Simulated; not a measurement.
# Ag2PdO2: Wannier runs under varied settings

Aim: run 2 Wannier inputs for Ag2PdO2 as typed, and read from each log whether it ends well.

Program: an electronic-structure code. Level of theory: plane waves, PAW; the settings change from run to run, as each input shows. These are calculated values, not measurements.

## (1) Starting point

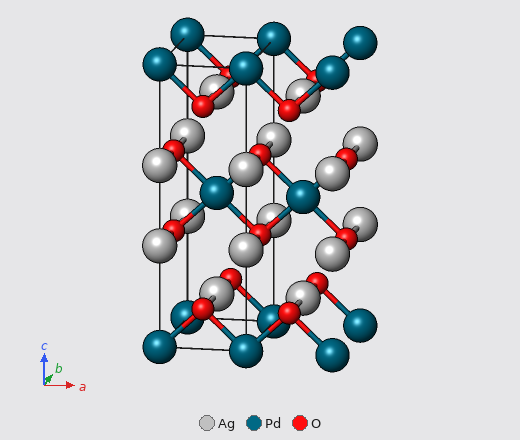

The starting structure, seen slightly off an axis (silver light grey, palladium blue, oxygen red). 2×1×1 cells are drawn. Atoms on the faces are drawn again on the opposite ones. The cell drawn here is the conventional one, which holds 2 of the cells typed in the input.

Structure file:

```
CELL_PARAMETERS angstrom
-1.49526 2.27277 4.91197
1.49526 -2.27277 4.91197
1.49526 2.27277 -4.91197
ATOMIC_POSITIONS crystal
Ag 0.35773 0.35773 0.00000
Ag 0.64227 0.64227 0.00000
Pd 0.00000 0.00000 0.00000
O 0.85865 0.35865 0.50000
O 0.14135 0.64135 0.50000
```

The cell was relaxed beforehand with r2SCAN+rVV10; those runs aren't shown.

## (2) Input 1

input.yaml

```yaml
crystal:
  lattice:
    - [-1.4952593301, 2.2727735091, 4.9119744079]
    - [1.4952593301, -2.2727735091, 4.9119744079]
    - [1.4952593301, 2.2727735091, -4.9119744079]
  atoms:
    - { symbol: Ag, position: [0.3577334056, 0.3577334056, 0.0] }
    - { symbol: Ag, position: [0.6422665944, 0.6422665944, 0.0] }
    - { symbol: Pd, position: [0.0, 0.0, 0.0] }
    - { symbol: O, position: [0.858650447, 0.358650447, 0.5] }
    - { symbol: O, position: [0.141349553, 0.641349553, 0.5] }
kpoints:
  mp_grid: { grid: [8, 8, 8] }
  band_path:
    path:
      - [[0.0, 0.0, 0.0], [0.5, 0.5, -0.5], [0.2731665231741, 0.7268334768259, -0.2731665231741]]
      - [[-0.2731665231741, 0.2731665231741, 0.2731665231741], [0.0, 0.0, 0.0], [0.3035229614717, -0.3035229614717, 0.3035229614717]]
      - [[0.6964770385283, 0.3035229614717, -0.3035229614717], [0.5, 0.5, -0.5]]
      - [[0.0, 0.0, 0.0], [5.281244499598e-18, 0.5, -5.281244499598e-18], [0.25, 0.25, 0.25], [0.5, 4.06207409603e-17, -4.06207409603e-17], [0.0, 0.0, 0.0], [-2.132164986937e-17, 2.132164986937e-17, 0.5], [0.25, 0.25, 0.25]]
    npoints: 10
hamiltonian:
  xc: pbe
scf:
  occupations: { method: fermi_dirac, width: 0.02 }
  n_extra_bands: 6
output:
  forces: false
  stress: false
  eigenvalues: true
  wannier:
    kmesh: [6, 6, 6]
    projections: [{ species: Si, l: p }]
    minimise: true
    write_hr: true
    conv_tol: 1.0e-08
    max_iter: 1000
```

Launch:

```sh
dft run input.yaml --threads 2 --pin off --max-ram 20275MiB --backend cpu --events-out ev --progress --plain --runs-dir out
```

Log:

```text
Error: inconsistent input (output.wannier.projections[].species, crystal.atoms): output.wannier: Si is not a species of this cell
```

Run time: 0.06 s. Hardware: 2 threads of AMD EPYC 7R13 (Zen 3), shared host; peak memory 0.2 GiB.

Diagnosis: Refused before any calculation. The projections name an element that isn't in the cell. Cure: name an element of the cell.

## (3) Input 2

input.yaml, as its differences from that of step 2:

```diff
@@ -31,3 +31,6 @@
     kmesh: [6, 6, 6]
-    projections: [{ species: Si, l: p }]
+    projections:
+      - { species: Pd, l: d, shell: 4 }
+      - { species: Ag, l: d, shell: 4 }
+      - { species: O, l: p, shell: 2 }
     minimise: true
@@ -36 +39,2 @@
     max_iter: 1000
+    stability_check: false
```

Launch:

```sh
dft run input.yaml --threads 2 --pin off --max-ram 20275MiB --backend cpu --events-out ev --progress --plain --runs-dir out
```

Log:

```text
basis.fft_grid_basis auto: the FFT boxes are laid along the combinations [[1, 0, 1], [0, 1, 1], [0, 0, 1]] of the cell's own vectors, 4.546, 2.991 and 5.615 Å long. The dense box has 32×20×40 points. Along the cell's own vectors, as sized, it would have 40×40×40, 2.50 times as many. Of the 8 symmetry operations that the crystal satisfies within crystal.symmetry.tolerance (time reversal apart; of a slab, those that keep its plane) the dense box along the cell's own vectors carries 8, and the one as laid loses 6 of those. basis.fft_grid_basis: typed keeps the cell's own vectors: state it where this run's energies or levels are differenced outside the engine with another run's, or held beside a run that keeps those vectors.
scf.n_extra_bands = 6 over 34 filled bands (N_el = 68.0): the run solves 40 bands
Engine: dft, x86_64-unknown-linux-gnu
Pseudopotentials: kind: paw
Pseudopotential: Ag, paw, valence charge 19, recommended cutoff 420 eV (normal), Ag.paw
Pseudopotential: Pd, paw, valence charge 18, recommended cutoff 420 eV (normal), Pd.paw
Pseudopotential: O, paw, valence charge 6, recommended cutoff 420 eV (normal), O.paw
Functional definition: PBE
  parameter kappa = 0.804
  parameter beta = 0.06672455060314922
  exchange = pbe_x(kappa = kappa, mu = beta*pi^2/3)
  correlation = pbe_c(beta = beta)
Crystal: 5 atoms, lattice volume = 66.771 Å³
Basis set: ecut = 420 eV, 1287 PW (Γ), FFT grids on a1+a3, a2+a3, a3
Bands: 40, of which v1, the nominal top of the filled ones, is band 34 counted from 1 (33 counted from 0)
Symmetry: 8 space group operations
Space group: Immm (ITA 71), of the structure as read, at distance tolerance 4.1e-5 Å
k-points: 95 of 512
Non-local potential: Ag, projectors of the file, l = 0: 3, l = 1: 2, l = 2: 2, l = 3: 1
Non-local potential: Pd, projectors of the file, l = 0: 2, l = 1: 2, l = 2: 2, l = 3: 1
Non-local potential: O, projectors of the file, l = 0: 2, l = 1: 2, l = 2: 1
PAW form: soft (Blöchl's): semilocal exchange-correlation on the pseudo side does not see the compensation charge
PAW one-centre angular grid: Ag, 590 points (default); XC on 64 Gauss nodes
PAW one-centre angular grid: Pd, 590 points (default); XC on 64 Gauss nodes
PAW one-centre angular grid: O, 110 points (default); XC on 64 Gauss nodes
Initial density: superposition of atomic densities (neutral atoms: chi_scale 0, normalization atom), corrected by the library's trained network
Initial wavefunctions: pseudopotential atomic-orbital guess
Functional: x = pbe(κ = 0.804, μ = 0.2195149727645171), c = pbe(β = 0.06672455060314922)
SCF iter   1: F=—  HF=-23284.758677 eV  |F-HF|=—  |Δ(HF+E_count)|=         —  Δρ=8.50e-3  dr2=3.90e-2  ethr=1.77e-3  ⟨swp⟩=5.9  Hψ=13091  notcnv=0
preconditioner: auto → Kerker (q_TF=auto, 2.737 Å⁻¹)  [metal: Δε(μ)=0.043 eV  Ē_g=9.807 eV  σ=0.020 eV  W_gap=0.45  n_scr=20 (ndim 8)  ℏωp=30.1 eV  f_vac=0.000  D(μ)=0.28/eV (n_scr^D=0)]
SCF iter   2: F=—  HF=-23284.756464 eV  |F-HF|=—  |Δ(HF+E_count)|=   2.21e-3  Δρ=4.09e-3  dr2=1.08e-2  ethr=5.73e-5  ⟨swp⟩=2.1  Hψ=5579  notcnv=0  defer=136
SCF iter   3: F=—  HF=-23284.754613 eV  |F-HF|=—  |Δ(HF+E_count)|=   1.85e-3  Δρ=7.39e-4  dr2=1.05e-3  ethr=1.58e-5  ⟨swp⟩=2.1  Hψ=4310  notcnv=0  defer=142
SCF iter   4: F=—  HF=-23284.754421 eV  |F-HF|=—  |Δ(HF+E_count)|=   1.91e-4  Δρ=3.13e-4  dr2=1.20e-4  ethr=1.54e-6  ⟨swp⟩=2.1  Hψ=4695  notcnv=0  defer=142
SCF iter   5: F=—  HF=-23284.754390 eV  |F-HF|=—  |Δ(HF+E_count)|=   3.15e-5  Δρ=8.22e-5  dr2=6.30e-6  ethr=1.76e-7  ⟨swp⟩=2.1  Hψ=5447  notcnv=0  defer=142
SCF iter   6: F=—  HF=-23284.754394 eV  |F-HF|=—  |Δ(HF+E_count)|=   3.55e-6  Δρ=3.47e-5  dr2=9.09e-7  ethr=9.27e-9  ⟨swp⟩=2.1  Hψ=5616  notcnv=0  defer=142
SCF iter   7: F=-23284.754394 eV  HF=-23284.754394 eV  |F-HF|=1.23e-8  |Δ(HF+E_count)|=   2.50e-8  Δρ=9.01e-6  dr2=7.37e-8  ethr=1.47e-10  ⟨swp⟩=5.3  Hψ=11169  notcnv=0
SCF 1 converged in 7 iterations: F = -23284.754394 eV  dr2 = 7.37e-8
NSCF: frozen V_eff on 114 k-points
NSCF: frozen V_eff on 49 k-points
the Wannier pass solved 49 of the 216 points of its mesh, and has the states at the others by symmetry: states obtained by the crystal's operations at points that were solved too leave a residual of 6.86e-13 eV (read by the count's bands and the next), within 1.11e-5 eV
NSCF: frozen V_eff on 49 k-points
the Wannier pass solved 49 of the 216 points of its mesh, and has the states at the others by symmetry: states obtained by the crystal's operations at points that were solved too leave a residual of 3.91e-13 eV (read by the count's bands and the next), within 1.11e-5 eV
SCF converged after 7 iterations
Free energy (F): -23284.754394 eV
Harris-Foulkes:  -23284.754394 eV  (|F-HF|=1.23e-8)
Internal energy: -23284.753867 eV  (E = F + TS)
E sigma→0 (E₀):  -23284.754130 eV
Entropy (-TS):   -0.000527 eV (-0.105 meV/atom)
Fermi energy:    14.508370 eV
--- Per-component energies (eV) ---
  E_band       = -719.404797
  E_kinetic    = 1915.133922
  E_local      = -7334.057133  (includes V_loc(G=0)·N_el)
  E_nonlocal   = 479.416853
  E_hartree    = 3156.127991
  E_xc         = -682.581096
  E_vxc        = -865.228970  (∫ρ·V_xc dr)
  E_paw        = -11872.609002  (= ΣΔE_a)
  E_vpaw       = -1226.926007  (= ΣTr[D̂ρ^β])
  E_aug_tail   = 0.005613  (compensation charges beyond the density's cutoff)
  E_ewald      = -8946.191014
  E_smearing   = -0.000527  (= −TS)
  E_closure    = 0.000000  (closes the sum)
  Σ components = -23284.754394   (vs F -23284.754394, Δ=0.00e0)
--- Band table (eV; the first three rows and the last of 95) ---
  k-point 0: bands = ["-76.4217", "-76.4163", "-70.3596", "-39.9636", "-39.9309", "-39.9280", "-39.9175", "-39.9163", "-39.8938", "-36.2753", "-36.2435", "-35.6955", "-4.6325", "-3.7976", "7.4902", "8.3886", "9.0422", "9.7037", "9.7274", "9.9800", "10.2851", "10.9267", "10.9335", "11.0808", "11.1469", "11.4079", "11.6482", "11.6847", "11.6928", "12.1305", "12.3685", "12.4887", "12.6814", "13.6990", "14.5094", "16.2793", "18.4803", "20.7582", "21.2149", "23.5763"]
  k-point 1: bands = ["-76.4212", "-76.4159", "-70.3586", "-39.9625", "-39.9395", "-39.9362", "-39.9164", "-39.9161", "-39.8934", "-36.2905", "-36.2412", "-35.6944", "-4.5125", "-3.8224", "7.6905", "8.3475", "8.9041", "9.3214", "9.7752", "10.0862", "10.3698", "10.4718", "10.8363", "10.9337", "11.0970", "11.3161", "11.5809", "11.6506", "11.8377", "12.3986", "12.5866", "12.8086", "12.9851", "13.6645", "15.0993", "15.9953", "18.7912", "19.9638", "22.0803", "23.1350"]
  k-point 2: bands = ["-76.4198", "-76.4148", "-70.3564", "-39.9612", "-39.9588", "-39.9559", "-39.9156", "-39.9137", "-39.8927", "-36.3271", "-36.2357", "-35.6917", "-4.2122", "-3.8833", "8.0823", "8.2765", "8.7190", "8.7859", "8.9653", "9.9828", "10.3565", "10.5440", "10.7452", "11.0156", "11.2701", "11.3486", "11.5764", "11.6123", "12.1526", "12.5891", "12.7572", "13.3004", "13.6034", "13.6253", "15.7662", "16.0068", "19.5750", "20.1332", "22.3584", "23.1640"]
  k-point 94: bands = ["-76.4210", "-76.4170", "-70.3596", "-39.9576", "-39.9333", "-39.9256", "-39.9236", "-39.9103", "-39.8998", "-36.2752", "-36.2435", "-35.6955", "-4.4643", "-3.9849", "7.7767", "8.4190", "9.4476", "9.5993", "9.6314", "9.7342", "10.3064", "10.3427", "10.8223", "10.8954", "11.2468", "11.4705", "11.5395", "11.8167", "11.9237", "11.9553", "11.9608", "12.6307", "12.7247", "13.6777", "16.1907", "16.3318", "16.4031", "20.8287", "21.4909", "25.5093"]
Wannier search: line search 1 of at most 1000: gauge-dependent spread (as the search counts it) 2.0596157 Å², largest recent change 3.3e-1 Å² against conv_tol 1.0e-8 Å², 0 stops escaped
Wannier search: line search 100 of at most 1000: gauge-dependent spread (as the search counts it) 1.6489618 Å², largest recent change 1.6e-5 Å² against conv_tol 1.0e-8 Å², 0 stops escaped
Wannier search: line search 200 of at most 1000: gauge-dependent spread (as the search counts it) 1.6473691 Å², largest recent change 1.9e-5 Å² against conv_tol 1.0e-8 Å², 0 stops escaped
Wannier search: line search 300 of at most 1000: gauge-dependent spread (as the search counts it) 1.6458344 Å², largest recent change 1.8e-5 Å² against conv_tol 1.0e-8 Å², 0 stops escaped
Wannier search: line search 400 of at most 1000: gauge-dependent spread (as the search counts it) 1.6444155 Å², largest recent change 1.4e-5 Å² against conv_tol 1.0e-8 Å², 0 stops escaped
Wannier search: line search 500 of at most 1000: gauge-dependent spread (as the search counts it) 1.6431569 Å², largest recent change 1.4e-5 Å² against conv_tol 1.0e-8 Å², 0 stops escaped
Wannier search: line search 600 of at most 1000: gauge-dependent spread (as the search counts it) 1.6421054 Å², largest recent change 1.2e-5 Å² against conv_tol 1.0e-8 Å², 0 stops escaped
Wannier search: line search 700 of at most 1000: gauge-dependent spread (as the search counts it) 1.6412409 Å², largest recent change 8.3e-6 Å² against conv_tol 1.0e-8 Å², 0 stops escaped
Wannier search: line search 800 of at most 1000: gauge-dependent spread (as the search counts it) 1.6405378 Å², largest recent change 7.7e-6 Å² against conv_tol 1.0e-8 Å², 0 stops escaped
Wannier search: line search 900 of at most 1000: gauge-dependent spread (as the search counts it) 1.6399859 Å², largest recent change 6.1e-6 Å² against conv_tol 1.0e-8 Å², 0 stops escaped
Wannier search: line search 1000 of at most 1000: gauge-dependent spread (as the search counts it) 1.6395508 Å², largest recent change 4.1e-6 Å² against conv_tol 1.0e-8 Å², 0 stops escaped
Error: MLWF gauge products (tight-binding model / AHC scan) refused: spread minimisation did not converge (1000 line searches; its last line searches changed the spread by 4.1e-6 Å² at most; in the .spreads.toml file omega_d_ang2 is 9.096e-3 of an omega_total_ang2 of 2.221e1) — output.wannier.max_iter raises the budget of line searches: a rerun under a larger one that converges, or whose omega_d_ang2 + omega_od_ang2 ends lower by much more than its last changes, shows that the search was still descending; failing that, if its last changes of the spread are small and the .spreads.toml file's omega_d_ang2 is a small part of its omega_total_ang2, the search rests on a plateau: set output.wannier.conv_tol a little above those changes (a looser conv_tol leaves a stop farther from its stationary point); if not, a looser conv_tol would pass a gauge far from the minimum: give the search better projections (output.wannier.projections)
```

Wall time 28 s (2 threads of AMD EPYC 7R13 (Zen 3), shared host); peak memory 0.9 GiB.

The run did not converge. The last message names the cause.

## (4) Summary

```tsv
input	settings	ended	fault	time
1	PBE, 0 functions, 6×6×6	refused	the projections name an element that isn't in the cell	0.06 s
2	PBE, 21 functions, 6×6×6	not converged	see the message	28 s
```

**Reading.** 1 refused, 1 not converged. No run passed without a fault or warning, so no result is quoted.
